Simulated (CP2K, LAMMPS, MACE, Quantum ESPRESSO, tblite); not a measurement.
# Site energies of Al in place of B in glassy B2O3 (90 atoms) across programs

At which of several sites of glassy B2O3 (90 atoms) does Al in place of B cost least, and do cheaper methods find the same site as plane waves?

Results are calculated, not measured.

## 1. Set-up

The cell holds 90 atoms (36 B and 54 O), with edges of 10.29, 10.29 and 10.29 Å. Recipe: 90 atoms (36 B, 54 O) placed at random at 1.93 g/cm³, melted at 3000 K for 20 ps at fixed volume with the Buckingham and Coulomb pair potential of Guillot and Sator (Geochim. Cosmochim. Acta 71, 1249 (2007)) with the boron terms of Wang et al. (J. Non-Cryst. Solids 498, 294 (2018)). Quenched from 3000 K to 300 K at 50 K/ps and fixed volume, held 10 ps at zero pressure, then minimised at fixed cell. Then the atoms were relaxed with MACE MPA-0 medium in the fixed cell.

## 2. The reference input

Quantum ESPRESSO 7.5: Kohn-Sham DFT, PBE, SSSP efficiency 1.3.0 pseudopotentials, plane waves. Its input, pw.in, for the unchanged cell:

```
&control
  calculation = 'scf'
  pseudo_dir = './pseudo'
  outdir = './tmp'
  disk_io = 'none'
  tprnfor = .true.
  tstress = .true.
/
&system
  ibrav = 0
  nat = 90
  ntyp = 2
  ecutwfc = 60
  ecutrho = 480
  nosym = .true.
  occupations = 'smearing'
  smearing = 'fd'
  degauss = 0.003675
/
&electrons
  conv_thr = 4.5e-07
  electron_maxstep = 100
  mixing_beta = 0.4
  mixing_mode = 'plain'
  diagonalization = 'david'
/
ATOMIC_SPECIES
B 10.810 B.upf
O 15.999 O.upf
CELL_PARAMETERS angstrom
10.28624 0.00000 0.00000
0.00000 10.28624 0.00000
0.00000 0.00000 10.28624
ATOMIC_POSITIONS crystal
B 0.79701 0.79418 0.33789
B 0.46865 0.00693 0.16637
B 0.40940 0.54088 0.99720
B 0.89114 0.37787 0.64903
[... 84 atom lines left out ...]
O 0.22167 0.11054 0.51383
O 0.49577 0.20904 0.46273
K_POINTS gamma
```

```console
$ OMP_NUM_THREADS=1 mpirun -np 2 pw.x -in pw.in > output.txt
```

Elapsed: 3.3 min, on 2 MPI ranks of Arm Neoverse V1, shared host; peak memory 2.7 GiB.

It converged with an r.m.s. force component of 0.066 eV/Å and a pressure of -1.2 GPa.

## 3. Programs and settings

The levels share the cells and solve them as single points, though not every level runs every cell. CPU time is summed over a level's finished runs, on a host shared with the other runs, so it is rough; the force column is the median over cells of the r.m.s. difference of force components from the reference.

```
                level                      basis or training data  k-points  runs finished  CPU time  peak memory (GiB)  force difference (meV/Å)
              QE, PBE     plane waves, SSSP efficiency, 60/480 Ry         Γ         4 of 4    31 min                2.9                 reference
CP2K double zeta, PBE        DZVP-UZH, GTH-PBE potentials, 600 Ry         Γ         3 of 3         -                  -                       115
      tblite GFN1-xTB  tight binding with its own dispersion term         Γ         3 of 3         -                  -                       175
    MACE MP-0b2 small          trained on PBE(+U) plane-wave data         -         4 of 4         -                  -                        80
    MACE MPA-0 medium          trained on PBE(+U) plane-wave data         -         4 of 4         -                  -                        71
```

The reference's own r.m.s. force component runs from 66 to 78 meV/Å over these cells. MACE MPA-0 medium relaxed the atoms, so in the cells that it relaxed its own forces are small, and its entry isn't an independent test there.

## 4. The sites

Each changed cell was relaxed with MACE MPA-0 medium before the single points. Neighbours are the site's nearest atoms before the change.

```csv
site,nearest atoms,their mean distance (Å),atoms within 6 Å,largest move on relaxing (Å),longest force left in the reference (eV/Å)
B33,O3,1.42,70,0.97,0.26
B21,O3,1.38,81,1.06,0.30
B9,O3,1.37,74,0.66,0.28
```

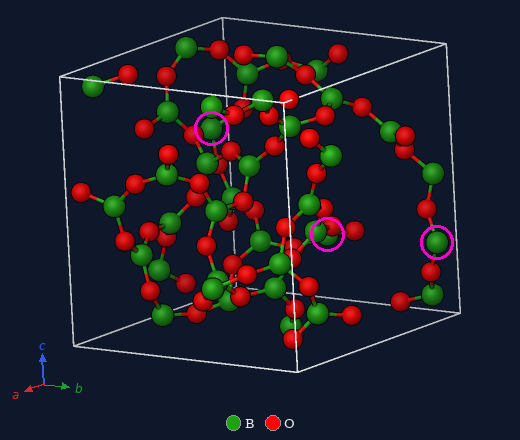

The unchanged cell with the tried sites ringed (boron green, oxygen red). Bonds to atoms that aren't drawn are left out. Some periodic images of atoms are drawn too.

## 5. Site energies

All changed cells hold the same atoms, so within one level their energies compare with no chemical potential. Energies in eV, less that of B33, the reference's cheapest site; the last column is the largest deviation from the reference once each row's mean is taken off.

```csv
level,B33,B21,B9,cheapest,largest deviation
"QE, PBE",0.00,0.24,1.01,B33,-
"CP2K double zeta, PBE",0.00,0.08,0.97,B33,0.09
tblite GFN1-xTB,0.00,0.10,0.98,B33,0.08
MACE MP-0b2 small,0.00,0.27,0.88,B33,0.09
MACE MPA-0 medium,0.00,0.33,0.91,B33,0.09
```

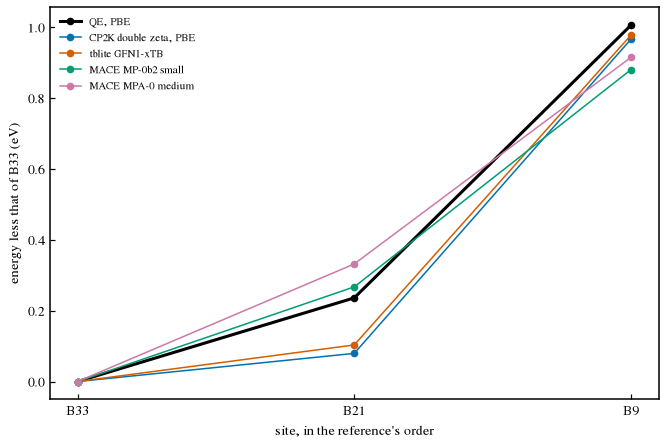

Site energies by level.

## 6. What came out

In the reference the cheapest site is B33 (O3) and the dearest B9 (O3), 1.0 eV higher. All 4 other levels pick the same cheapest site, and all give the whole order. All levels stay within 0.09 eV of the reference.

The other programs at PBE deviate by 0.09 eV at most, the learned potentials by 0.09 to 0.09 eV. The reference's gap of 5.29 eV in the unchanged cell becomes 4.68 eV (B33), 5.09 eV (B21) and 4.94 eV (B9).

Caveats: The geometries are those of MACE MPA-0 medium; forces of up to 0.30 eV/Å remain in the reference, so relaxing in DFT would lower the energies, by amounts that can differ from site to site. For MACE MPA-0 medium alone these are relaxed energies. Defects interact with their periodic images. Atoms moved by over 1 Å in some relaxations, so part of the differences can come from the host's rearranging. Only 3 of the 36 B sites are compared. Learned potentials don't solve for electrons, so the charge or spin state of a defect can't be set in them. The quench rate of 50 K/ps is many orders above laboratory rates, so the cell is likely richer in defects and strain than a real sample. The reference samples only Γ, in a cell whose shortest periodic width is 10 Å. The reference isn't exact: its cutoffs and mesh weren't converged further here. Where levels are smeared, the DFT runs use Fermi–Dirac occupations at 580 K (0.05 eV), and energies are free energies.

[Logs are printed without paths, hosts, clocks, repeated set-up lines and the standing remarks that a program may print on its own settings, such as how far it seeks lower states.]

[Hosts, paths, dates, database ids (printed as entryN), source tags and the programs' standing remarks are cut or masked in the printed files.]
